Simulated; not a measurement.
# How the magnetic order of RbFeO₂ melts

RbFeO₂ in the cubic space group Fd3̄m; a = 8.593 Å. Classical Heisenberg spins (432 of them), simulated by Monte Carlo with exchange couplings computed with LDA with a Hubbard term (U − J = 4.5 eV on Fe, a chosen value on which the result depends).

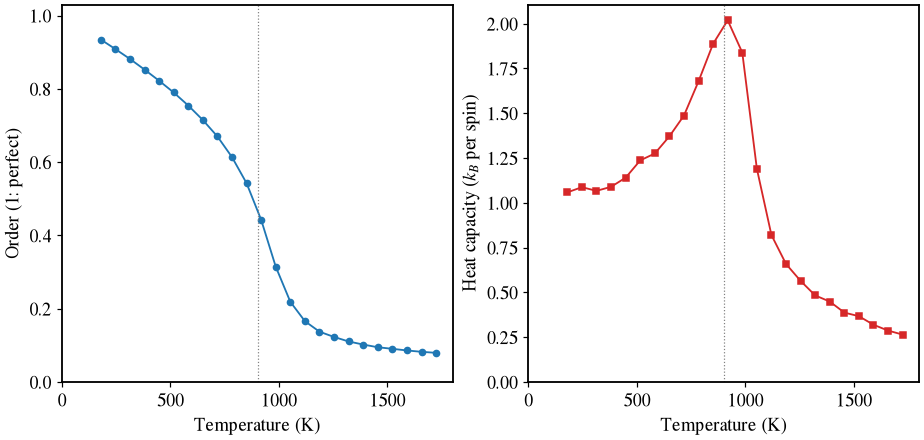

The heat capacity peaks near 902 K, where the antiferromagnetic order breaks down; the grid of temperatures makes this uncertain by some 67 K. Mean-field theory with the same couplings puts the transition at 1486 K, about 60 % higher, because it leaves out the fluctuations of neighbouring spins. Couplings and temperature belong to the order that was computed; the real material may order differently. Above the peak a little order remains because the simulated piece of crystal is finite, and the scatter of the points is statistical. Towards low temperature the heat capacity tends to one k_B per spin, not to zero: the spins are classical vectors.

The structure is taken as given: this run doesn't tell whether it is the form that the compound takes at room conditions.

Measured cost: 2.6 min on 4 threads of Arm Neoverse V1, shared host (SCF, exchange couplings and bands, from a saved state, LDA+U, spin-polarised, RbFeO2, 8 atoms, k-mesh 6×6×6, cutoff 420 eV). The earlier runs whose files it reads are not counted.
